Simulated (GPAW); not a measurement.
# Optical response of CsI

CsI in the cubic space group Pm3̄m; a = 4.412 Å. The response was computed with LDA in GPAW, in the random-phase approximation with local fields, on a mesh of 12 × 12 × 12 k-points, with Lorentzian lines of 0.20 eV full width, widened afterwards by a Gaussian of 0.36 eV to dampen the ripples of the k-mesh.

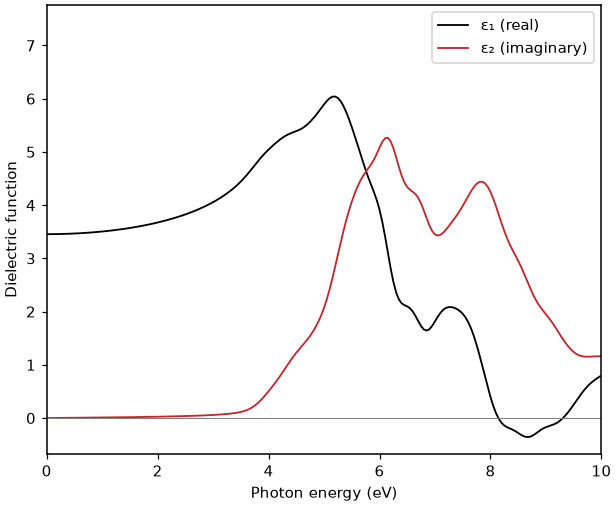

With the ions held still, the dielectric constant at zero frequency is 3.45; its root, 1.86, is the refractive index between the lattice vibrations and the gap. ε₂ is largest at 6.2 eV, where it reaches 5.27, with a further clear peak at 7.8 eV. Between 8.1 and 9.3 eV ε₁ is negative; at normal incidence a surface reflects 18 to 27 % of that light. The smallest vertical gap on the mesh is 3.87 eV.

Weak waves in the curves can still stem from the k-mesh. Excitons are missing, so measured absorption is stronger near its onset. Since LDA tends to underestimate gaps, a measured spectrum probably starts at higher energy, and what the run absorbs below the true gap is an error of the functional. Spin–orbit coupling, sizeable for I, isn't included.

Measured cost of this study's runs, whether or not they are used above (GPAW, LDA, CsI, 2 atoms, cutoff 450 eV), all on 1 thread of Arm Neoverse V1, shared host:

| run | k-mesh | local-field cutoff | wall time |
| --- | --- | --- | --- |
| SCF | 5×5×5 | – | 3.9 s |
| states at fixed density | 12×12×12 | – | 3.5 min |
| dielectric function | 12×12×12 | 60 eV | 25 s |

Each time is that of one step. Some steps read the files of earlier runs, which need not all be listed here.
